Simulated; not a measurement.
## Mending a single-point calculation on Hf

System: Hf (1 atom in the cell).
Method of the first run: DFT, gga, plane waves, PAW.

The structure was made by swapping elements on the sites of another compound; it need not be a known phase. Text and figures count atoms from 1; the logs count them from 0 in places.

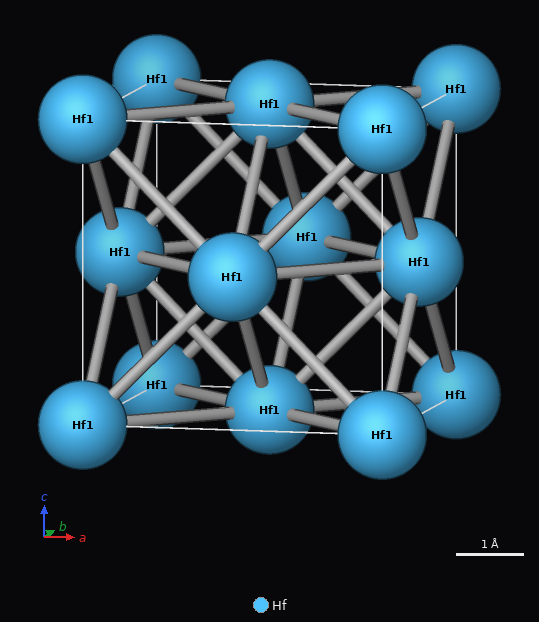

Fig. 1: The structure (ball-and-stick view of the cell 4 times as large as that of the calculation, set on its symmetry axes, seen slightly off an axis; atoms are numbered from 1 in the order of the input).

### Input, the first run
```yaml
crystal:
  lattice:
    - [0.0, 2.3160235776, 2.3160235776]
    - [2.3160235776, 0.0, 2.3160235776]
    - [2.3160235776, 2.3160235776, 0.0]
  atoms:
    - { symbol: Hf, position: [0.0, 0.0, 0.0] }
basis:
  ecutwfc: 420
kpoints:
  mp_grid: { grid: [16, 16, 16] }
hamiltonian:
  xc: gga
scf:
  occupations: { method: gaussian, width: 0.1 }
  max_iter: 60
output:
  forces: true
  eigenvalues: true
  stress: true
```

Command:
```bash
dft run input.yaml --threads 1 --pin off --max-ram 1331MiB --backend cpu --events-out ev --progress --plain --runs-dir out
```

Hardware: 1 CPU thread, shared host.

### Output (the first run)
```
Error: YAML parse error: error: line 13 column 7: hamiltonian.xc: unknown variant `gga`, expected one of `lda`, `lda-pw`, `pw92`, `pbe`, `pbesol`, `rpbe`, `revpbe`, `blyp`, `pbe0`, `revpbe0`, `b3lyp`, `b3lyp5`, `hse06`, `wpbeh`, `hiss`, `lc_wpbe`, `cam_b3lyp`, `hf`, `r2scan`, `r2scanh`, `r2scan0`, `r2scan50`
  --> <input>:13:7
   |
11 |   mp_grid: { grid: [16, 16, 16] }
12 | hamiltonian:
13 |   xc: gga
   |       ^ hamiltonian.xc: unknown variant `gga`, expected one of `lda`, `lda-pw`, `pw92`, `pbe`, `pbesol`, `rpbe`, `revpbe`, `blyp`, `pbe0`, `revpbe0`, `b3lyp`, `b3lyp5`, `hse06`, `wpbeh`, `hiss`, `lc_wpbe`, `cam_b3lyp`, `hf`, `r2scan`, `r2scanh`, `r2scan0`, `r2scan50`
14 | scf:
15 |   occupations: { method: gaussian, width: 0.1 }
   |
```

> What should be changed in this input?

A setting was made wrong on purpose: an unknown functional (`hamiltonian.xc`). The program refused the input: “YAML parse error: error: line 13 column 7: hamiltonian.xc: unknown variant `gga`, expected one of `lda`, `lda-pw`, `pw92`, `pbe`, `pbesol`, `rpbe`, `revpbe`, `blyp`, `pbe0`, `revpbe0`, `b3lyp`, `b3lyp5`, `hse06`, `wpbeh`, `hiss`, `lc_wpbe`, `cam_b3lyp`, `hf`, `r2scan`, `r2scanh`, `r2scan0`, `r2scan50` --> …”

A run of the same system that converges differs from this input as follows (lines with − go, lines with + come):
```diff
-  xc: gga
+  xc: pbe
-  max_iter: 60
```

### Output, shortened to warnings, some set-up lines, iterations and results (the second run)
```
Basis set: ecut = 420 eV, 531 PW (Γ), exchange–correlation on 48×48×48 points (8 copies of the dense FFT grid, shifted against one another)
Symmetry: 48 space group operations
k-points: 145 of 4096
Initial density: superposition of atomic densities (neutral atoms: chi_scale 0, normalization atom), corrected by the library's trained network
[...]
SCF iter   1: F=—  HF=-15721.229212 eV  |F-HF|=—  |Δ(HF+E_count)|=         —  Δρ=2.13e-3  dr2=6.80e-4  ethr=1.77e-3  ⟨swp⟩=4.7  Hψ=10342  notcnv=0
SCF iter   2: F=—  HF=-15721.229351 eV  |F-HF|=—  |Δ(HF+E_count)|=   1.39e-4  Δρ=1.39e-3  dr2=3.05e-4  ethr=2.62e-6  ⟨swp⟩=2.1  Hψ=4669  notcnv=0
SCF iter   3: F=—  HF=-15721.229432 eV  |F-HF|=—  |Δ(HF+E_count)|=   8.14e-5  Δρ=1.97e-4  dr2=6.32e-6  ethr=1.17e-6  ⟨swp⟩=2.1  Hψ=2960  notcnv=0
SCF iter   4: F=—  HF=-15721.229433 eV  |F-HF|=—  |Δ(HF+E_count)|=   2.74e-7  Δρ=6.82e-5  dr2=4.48e-7  ethr=2.43e-8  ⟨swp⟩=2.1  Hψ=4400  notcnv=0  defer=2
SCF iter   5: F=—  HF=-15721.229433 eV  |F-HF|=—  |Δ(HF+E_count)|=   4.85e-7  Δρ=2.57e-5  dr2=9.15e-8  ethr=1.72e-9  ⟨swp⟩=3.2  Hψ=5098  notcnv=0  defer=1
SCF iter   6: F=-15721.229433 eV  HF=-15721.229433 eV  |F-HF|=8.55e-9  |Δ(HF+E_count)|=   1.43e-7  Δρ=1.10e-5  dr2=1.20e-8  ethr=3.52e-10  ⟨swp⟩=6.2  Hψ=11680  notcnv=0
SCF 1 converged in 6 iterations: F = -15721.229433 eV  dr2 = 1.20e-8
SCF converged after 6 iterations
Free energy (F): -15721.229433 eV
Harris-Foulkes:  -15721.229433 eV  (|F-HF|=8.55e-9)
Internal energy: -15721.220438 eV  (E = F + TS)
E sigma→0 (E₀):  -15721.224936 eV
Entropy (-TS):   -0.008995 eV (-8.995 meV/atom)
Fermi energy:    17.542879 eV
--- Per-component energies (eV) ---
  E_band       = -26.256124
  E_kinetic    = 420.396059
  E_local      = -5345.931309  (includes V_loc(G=0)·N_el)
  E_nonlocal   = -1244.808829
  E_hartree    = 2492.129844
  E_xc         = -298.645151
  E_vxc        = -264.249605  (∫ρ·V_xc dr)
  E_paw        = -6926.860161  (= ΣΔE_a)
  E_vpaw       = 1424.084264  (= ΣTr[D̂ρ^β])
  E_aug_tail   = -0.000001  (compensation charges beyond the density's cutoff)
  E_ewald      = -4817.500890
  E_smearing   = -0.008995  (= −TS)
  E_closure    = 0.000000  (closes the sum)
  Σ components = -15721.229433   (vs F -15721.229433, Δ=0.00e0)
--- Forces (eV/Å), atoms counted from 1 ---
  atom   1  Hf     0.00000000    -0.00000000    -0.00000000
  max |Σ_I F_I| component: 5.59e-31 eV/Å
--- Stress (GPa, compression-positive) ---
       -8.286139       0.000000       0.000000
        0.000000      -8.286139       0.000000
       -0.000000      -0.000000      -8.286139
  P = ⅓ Tr σ = -8.2861 GPa (-82.861 kbar)
```

### The two runs side by side

| quantity | the first run | the second run |
| --- | --- | --- |
| outcome | refused | converged |
| free energy per atom (eV) | – | −15721.2294 |
| gap on the mesh (eV) | – | 0.00 |
| pressure (GPa) | – | −8.29 |
| volume per atom (Å³) | – | 24.85 |
| largest force (eV/Å) | – | 0.000 |
| SCF iterations | – | 6 |
| irreducible k-points | – | 145 |
| plane waves at Γ | – | 531 |

Notes on the second run: Spin–orbit coupling is left out, which matters for Hf. The cell is under a tension of 8.3 GPa at this level, so it is not at its equilibrium volume.
